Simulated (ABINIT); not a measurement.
# SiC (F-43m): one start, several treatments of the self-energy

Wanted: the gap of SiC (F-43m) under several approximations, with cost.

Calculated with ABINIT 10.8.3; PBE and many-body steps on it, plane waves.

**Experimental background.**

- Gap 2.39 eV: band gap at cryogenic temperature; bulk crystal (literature value) (quoted in “Silicon carbide diodes for neutron detection”, 2020, arxiv:2009.14696).

- Gap 2.4 eV: Tauc optical (indirect) gap of annealed polycrystalline 3C-SiC; UV-VIS spectroscopic ellipsometry, Tauc analysis; film (CVD ultrathin polycrystalline film, annealed, about 5 nm grains) (“On-Demand CMOS-Compatible Fabrication of Ultrathin Self-Aligned SiC Nanowire Arrays”, 2018, pmc:6267454).

Most raw output is cut from this account.

## 1. The structure

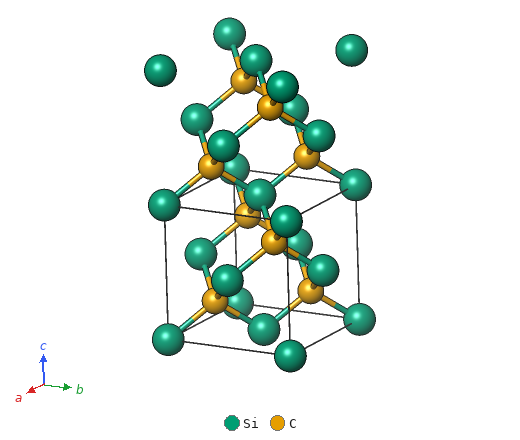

The cell as given, slightly off an axis (silicon teal, carbon orange). 1×1×2 cells are drawn. This picture shows the conventional cell, with its axes. Bonds to atoms that aren't drawn are left out. Some periodic images of atoms are drawn too.

The cell and positions come from the Crystallography Open Database and are kept as given unless a step says otherwise.

## 2. Empty states on the mesh, 8×8×8 mesh, 186 bands

This step: ABINIT 10.8.3; DFT, PBE, plane waves, norm-conserving pseudopotentials.

The sums over transitions need many empty states on a uniform mesh; this step solves for them.

The input, run.abi:

```
acell 3*1.0 Angstrom
rprim 
  -0.000000000000 2.179000000000 2.179000000000
  2.179000000000 -0.000000000000 2.179000000000
  2.179000000000 2.179000000000 -0.000000000000
ntypat 2
znucl 14 6
natom 2
typat 1 2
xred 
  0.000000000000 0.000000000000 0.000000000000
  0.250000000000 0.250000000000 0.250000000000
pp_dirpath "pseudos"
pseudos "Si.upf, C.upf"
ecut 37
ngkpt 8 8 8
nshiftk 1
shiftk 0 0 0
kptopt 1
chksymbreak 0
irdden 1
istwfk *1
nband 186
prtvol 0
optdriver 6
gwr_task "HDIAGO"
paral_kgb 0
occopt 1
indata_prefix "in"
outdata_prefix "out"
tmpdata_prefix "tmp"
```

Launch:

```console
$ OMP_NUM_THREADS=1 mpirun -n 8 abinit run.abi > log
```

Elapsed: 15 s, on 8 MPI ranks of Arm Neoverse V1, shared host; peak memory 1.5 GiB.

This step gave:

* gap: 1.361 eV
* k of the valence top: 0, 0, 0
* k of the conduction bottom: 0.5, 0.5, 0
* least direct gap: 4.553 eV
* k points computed: 29
* lowest point of the top converged band, above the valence top: 219.3889 eV

On this mesh the gap is 1.361 eV.

The density comes from a self-consistent run that is not shown.

## 3. Screening, 8×8×8 mesh, 178 bands, screening to 304.8 eV

The RPA dielectric matrix is built and inverted for each q.

This step: RPA screening on PBE, plane waves, norm-conserving pseudopotentials.

run.abi, as its differences from that of step 2:

```diff
@@ -20,10 +20,11 @@
 chksymbreak 0
-irdden 1
 istwfk *1
-nband 186
-prtvol 0
-optdriver 6
-gwr_task "HDIAGO"
-paral_kgb 0
 occopt 1
+irdwfk 1
+optdriver 3
+nband 178
+ecuteps 11.2
+inclvkb 2
+awtr 1
+symchi 1
 indata_prefix "in"
```

The job ended after 3.4 min (8 MPI ranks; peak memory 2.8 GiB; 27 min of CPU time).

This step gave:

```
ε∞ with local fields, on this mesh, along the program's q direction : 6.671
the same without local fields                                       : 7.311
plasma frequency                                                    : 23.09 eV
plane waves in the screening matrix                                 : 259
```

Local fields lower ε∞ by 9 %.

## 4. G0W0, Godby-Needs plasmon pole

The self-energy is evaluated for the states that the input lists, and the levels follow from it, in one-shot runs by the linearised quasiparticle equation.

This step: G0W0 on PBE, plane waves, norm-conserving pseudopotentials.

run.abi, as its differences from that of step 3:

```diff
@@ -23,8 +23,17 @@
 irdwfk 1
-optdriver 3
+optdriver 4
 nband 178
+gwcalctyp 0
+ecutsigx 37
+symsigma 1
+nkptgw 2
+kptgw 
+  0.0000000000 0.0000000000 0.0000000000
+  0.5000000000 0.5000000000 0.0000000000
+bdgw 
+  2 8
+  3 6
 ecuteps 11.2
-inclvkb 2
-awtr 1
-symchi 1
+irdscr 1
+ppmodel 1
 indata_prefix "in"
```

Wall time 35 s (8 MPI ranks); peak memory 3 GiB; 4.6 min of CPU time.

Numbers from this step:

```
G0W0 gap on the points computed              : 2.143 eV
starting gap on the mesh                     : 1.361 eV
k of the valence top                         : 0, 0, 0
k of the conduction bottom                   : 0.5, 0.5, 0
Z at the valence top                         : 0.792
Z at the conduction bottom                   : 0.82
least direct G0W0 gap on the computed points : 5.616 eV
```

The gap on the mesh goes from 1.36 eV to 2.14 eV, a correction of +0.78 eV.

## 5. G0W0, Hybertsen-Louie plasmon pole

run.abi, as its differences from that of step 4:

```diff
@@ -37,3 +37,3 @@
 irdscr 1
-ppmodel 1
+ppmodel 2
 indata_prefix "in"
```

Run time: 34 s. Hardware: 8 MPI ranks; peak memory 2.8 GiB.

Numbers from this step:

```yaml
g0w0_gap_on_the_points_computed: 2.279 eV
starting_gap_on_the_mesh: 1.361 eV
k_of_the_valence_top: 0, 0, 0
k_of_the_conduction_bottom: 0.5, 0.5, 0
z_at_the_valence_top: 0.815
z_at_the_conduction_bottom: 0.838
least_direct_g0w0_gap_on_the_computed_points: 5.752 eV
```

Against G0W0 in ABINIT (8×8×8 mesh, 178 bands, screening to 304.8 eV, Godby-Needs plasmon pole), the gap moves by +0.136 eV.

## 6. G0W0, von der Linden-Horsch plasmon pole

run.abi, as its differences from that of step 5:

```diff
@@ -37,3 +37,3 @@
 irdscr 1
-ppmodel 2
+ppmodel 3
 indata_prefix "in"
```

It took 14 s on 8 MPI ranks; peak memory 2.6 GiB; 1.8 min of CPU time.

This step gave:

```
G0W0 gap on the points computed              : 2.134 eV
starting gap on the mesh                     : 1.361 eV
k of the valence top                         : 0, 0, 0
k of the conduction bottom                   : 0.5, 0.5, 0
least direct G0W0 gap on the computed points : 5.682 eV
```

Against G0W0 in ABINIT (8×8×8 mesh, 178 bands, screening to 304.8 eV, Godby-Needs plasmon pole), the gap moves by −0.009 eV.

## 7. G0W0, Engel-Farid plasmon pole

run.abi, as its differences from that of step 6:

```diff
@@ -37,3 +37,3 @@
 irdscr 1
-ppmodel 3
+ppmodel 4
 indata_prefix "in"
```

Run time: 14 s. Hardware: 8 MPI ranks; peak memory 2.6 GiB.

Numbers from this step:

```yaml
g0w0_gap_on_the_points_computed: 2.310 eV
starting_gap_on_the_mesh: 1.361 eV
k_of_the_valence_top: 0, 0, 0
k_of_the_conduction_bottom: 0.5, 0.5, 0
least_direct_g0w0_gap_on_the_computed_points: 5.765 eV
```

Against G0W0 in ABINIT (8×8×8 mesh, 178 bands, screening to 304.8 eV, Godby-Needs plasmon pole), the gap moves by +0.167 eV.

## 8. One-shot Hartree-Fock

This step: one-shot Hartree-Fock on PBE, plane waves, norm-conserving pseudopotentials.

run.abi, as its differences from that of step 7:

```diff
@@ -24,4 +24,4 @@
 optdriver 4
-nband 178
-gwcalctyp 0
+nband 8
+gwcalctyp 5
 ecutsigx 37
@@ -35,5 +35,4 @@
   3 6
-ecuteps 11.2
-irdscr 1
-ppmodel 4
+ixc_sigma 40
+fftgw 31
 indata_prefix "in"
```

Launch:

```console
$ OMP_NUM_THREADS=2 mpirun -n 4 abinit run.abi > log
```

Elapsed: 2.5 s, on 4 MPI ranks; peak memory 0.16 GiB.

This step gave:

| Quantity | Value |
| --- | --- |
| quasiparticle gap on the points computed | 8.056 eV |
| starting gap on the mesh | 1.361 eV |
| k of the valence top | 0, 0, 0 |
| k of the conduction bottom | 0.5, 0.5, 0 |
| least direct quasiparticle gap on the computed points | 12.47 eV |

Against G0W0 in ABINIT (8×8×8 mesh, 178 bands, screening to 304.8 eV, Godby-Needs plasmon pole), the gap moves by +5.913 eV.

## 9. Screening, 8×8×8 mesh, 178 bands, screening to 304.8 eV

This step: RPA screening on PBE, plane waves, norm-conserving pseudopotentials.

run.abi, as its differences from that of step 8:

```diff
@@ -23,16 +23,14 @@
 irdwfk 1
-optdriver 4
-nband 8
-gwcalctyp 5
-ecutsigx 37
-symsigma 1
-nkptgw 2
-kptgw 
-  0.0000000000 0.0000000000 0.0000000000
-  0.5000000000 0.5000000000 0.0000000000
-bdgw 
-  2 8
-  3 6
-ixc_sigma 40
-fftgw 31
+optdriver 3
+nband 178
+ecuteps 11.2
+inclvkb 2
+awtr 1
+symchi 1
+gwcalctyp 2
+nfreqre 16
+freqremax 40 eV
+nfreqim 8
+spmeth 1
+nomegasf 120
 indata_prefix "in"
```

Launch:

```console
$ OMP_NUM_THREADS=1 mpirun -n 8 abinit run.abi > log
```

It took 8.4 min on 8 MPI ranks; peak memory 3.3 GiB.

Numbers from this step:

| Quantity | Value |
| --- | --- |
| ε∞ with local fields, on this mesh, along the program's q direction | 6.836 |
| the same without local fields | 7.503 |
| plasma frequency | 23.09 eV |
| plane waves in the screening matrix | 259 |

## 10. G0W0, contour deformation

This step: G0W0 on PBE, plane waves, norm-conserving pseudopotentials.

run.abi, as its differences from that of step 9:

```diff
@@ -23,14 +23,17 @@
 irdwfk 1
-optdriver 3
+optdriver 4
 nband 178
+gwcalctyp 2
+ecutsigx 37
+symsigma 1
+nkptgw 2
+kptgw 
+  0.0000000000 0.0000000000 0.0000000000
+  0.5000000000 0.5000000000 0.0000000000
+bdgw 
+  2 8
+  3 6
 ecuteps 11.2
-inclvkb 2
-awtr 1
-symchi 1
-gwcalctyp 2
-nfreqre 16
-freqremax 40 eV
-nfreqim 8
-spmeth 1
-nomegasf 120
+irdscr 1
+gwmem 01
 indata_prefix "in"
```

Elapsed: 28 s, on 8 MPI ranks; peak memory 2.3 GiB; 3.7 min of CPU time.

This step gave:

```
G0W0 gap on the points computed              : 2.204 eV
starting gap on the mesh                     : 1.361 eV
k of the valence top                         : 0, 0, 0
k of the conduction bottom                   : 0.5, 0.5, 0
least direct G0W0 gap on the computed points : 5.610 eV
```

Against G0W0 in ABINIT (8×8×8 mesh, 178 bands, screening to 304.8 eV, Godby-Needs plasmon pole), the gap moves by +0.061 eV.

## 11. Screening, 8×8×8 mesh, 178 bands, screening to 304.8 eV

This step: RPA screening on PBE, plane waves, norm-conserving pseudopotentials.

run.abi, as its differences from that of step 10:

```diff
@@ -23,17 +23,11 @@
 irdwfk 1
-optdriver 4
+optdriver 3
 nband 178
-gwcalctyp 2
-ecutsigx 37
-symsigma 1
-nkptgw 2
-kptgw 
-  0.0000000000 0.0000000000 0.0000000000
-  0.5000000000 0.5000000000 0.0000000000
-bdgw 
-  2 8
-  3 6
 ecuteps 11.2
-irdscr 1
-gwmem 01
+inclvkb 2
+awtr 1
+symchi 1
+gwcalctyp 1
+nfreqre 0
+nfreqim 16
 indata_prefix "in"
```

It took 18 min on 8 MPI ranks; peak memory 2.9 GiB; 2.3 h of CPU time.

This step gave:

```
ε∞ with local fields, on this mesh, along the program's q direction : 6.671
the same without local fields                                       : 7.311
plasma frequency                                                    : 23.09 eV
plane waves in the screening matrix                                 : 259
```

## 12. G0W0, analytic continuation

This step: G0W0 on PBE, plane waves, norm-conserving pseudopotentials.

run.abi, as its differences from that of step 11:

```diff
@@ -23,11 +23,19 @@
 irdwfk 1
-optdriver 3
+optdriver 4
 nband 178
+gwcalctyp 1
+ecutsigx 37
+symsigma 1
+nkptgw 2
+kptgw 
+  0.0000000000 0.0000000000 0.0000000000
+  0.5000000000 0.5000000000 0.0000000000
+bdgw 
+  2 8
+  3 6
 ecuteps 11.2
-inclvkb 2
-awtr 1
-symchi 1
-gwcalctyp 1
-nfreqre 0
-nfreqim 16
+irdscr 1
+nomegasi 12
+omegasimax 25 eV
+gwmem 01
 indata_prefix "in"
```

Elapsed: 29 s, on 8 MPI ranks; peak memory 2.5 GiB.

This step gave:

* G0W0 gap on the points computed: 2.149 eV
* starting gap on the mesh: 1.361 eV
* k of the valence top: 0, 0, 0
* k of the conduction bottom: 0.5, 0.5, 0
* least direct G0W0 gap on the computed points: 5.694 eV

Against G0W0 in ABINIT (8×8×8 mesh, 178 bands, screening to 304.8 eV, Godby-Needs plasmon pole), the gap moves by +0.006 eV.

## 13. The runs together

Times are wall times on the hardware named with each run, good to a factor of about two. A run's time includes the screening step that it read.

```csv
run,mesh,bands,screening cutoff (eV),DFT gap (eV),gap on the mesh (eV),direct (eV),ε∞ used,time
"G0W0, Godby-Needs plasmon pole",8×8×8,178,304.8,1.361,2.143,5.616,6.67,4 min
"G0W0, Hybertsen-Louie plasmon pole",8×8×8,178,304.8,1.361,2.279,5.752,6.67,4 min
"G0W0, von der Linden-Horsch plasmon pole",8×8×8,178,304.8,1.361,2.134,5.682,6.67,3.7 min
"G0W0, Engel-Farid plasmon pole",8×8×8,178,304.8,1.361,2.310,5.765,6.67,3.7 min
one-shot Hartree-Fock,8×8×8,-,-,1.361,8.056,12.471,-,2.5 s
"G0W0, contour deformation",8×8×8,178,304.8,1.361,2.204,5.610,6.84,8.9 min
"G0W0, analytic continuation",8×8×8,178,304.8,1.361,2.149,5.694,6.67,18 min
```

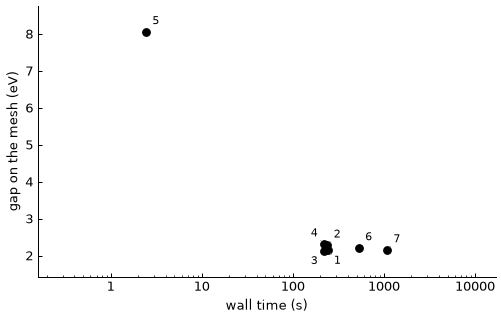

Result against wall time. Points are numbered: 1 G0W0, Godby-Needs plasmon ; 2 G0W0, Hybertsen-Louie plas; 3 G0W0, von der Linden-Horsc; 4 G0W0, Engel-Farid plasmon ; 5 one-shot Hartree-Fock; 6 G0W0, contour deformation; 7 G0W0, analytic continuatio.

## 14. Summary of results

| Property | Result |
| --- | --- |
| G0W0, Godby-Needs plasmon pole | 2.143 eV |
| G0W0, Hybertsen-Louie plasmon pole | 2.279 eV |
| G0W0, von der Linden-Horsch plasmon pole | 2.134 eV |
| G0W0, Engel-Farid plasmon pole | 2.310 eV |
| one-shot Hartree-Fock | 8.056 eV |
| G0W0, contour deformation | 2.204 eV |
| G0W0, analytic continuation | 2.149 eV |
| known limits | not at the basis limit |

In words: G0W0, Hybertsen-Louie plasmon pole: +0.136 eV against G0W0, Godby-Needs plasmon pole. G0W0, von der Linden-Horsch plasmon pole: −0.009 eV against G0W0, Godby-Needs plasmon pole. G0W0, Engel-Farid plasmon pole: +0.167 eV against G0W0, Godby-Needs plasmon pole. One-shot Hartree-Fock: +5.913 eV against G0W0, Godby-Needs plasmon pole. G0W0, contour deformation: +0.061 eV against G0W0, Godby-Needs plasmon pole. G0W0, analytic continuation: +0.006 eV against G0W0, Godby-Needs plasmon pole. Bare exchange alone opens the gap to 8.06 eV; against G0W0, correlation takes back 5.91 eV. Against experiment, by G0W0, Godby-Needs plasmon pole: the gap of 2.14 eV lies −0.25 eV from the measured 2.39 eV (kind not stated, quoted 2020); the gap of 2.14 eV lies −0.26 eV from the measured 2.4 eV (indirect, 2018). These are gaps on the mesh, at modest bands and cutoff. The calculation has static nuclei and no excitons; a measured gap holds zero-point and thermal motion, which mostly lowers it. Bands and cutoff are finite, so the gap is not at the basis limit. The miss can reach some tenths of an eV and take either sign; the mesh is an error of its own. In the G0W0 runs levels were corrected at 2 k points alone, so a gap called «on the mesh» is the least over those, and an edge elsewhere would be missed.

[Paths, hosts, dates, memory and timing lines, banners, echoed tables and standing remarks are left out of the program output.]

[Logs are printed without paths, hosts, clocks, repeated set-up lines and the standing remarks that a program may print on its own settings, such as how far it seeks lower states.]

[Runs of the session that timed out or met a known fault of the program may be left out.]

[Hosts, paths, dates, database ids (printed as entryN), source tags and the programs' standing remarks are cut or masked in the printed files.]

[G0W0 gaps are taken among the corrected bands and points alone; a level outside them can change the order at an edge.]

[Where the unnamed code stands beside ABINIT at settings called matched, ABINIT's density can come from a denser mesh and the files from another edition; pairs whose starting gaps differed by over 0.03 eV were left out, so agreement reads better than it is.]
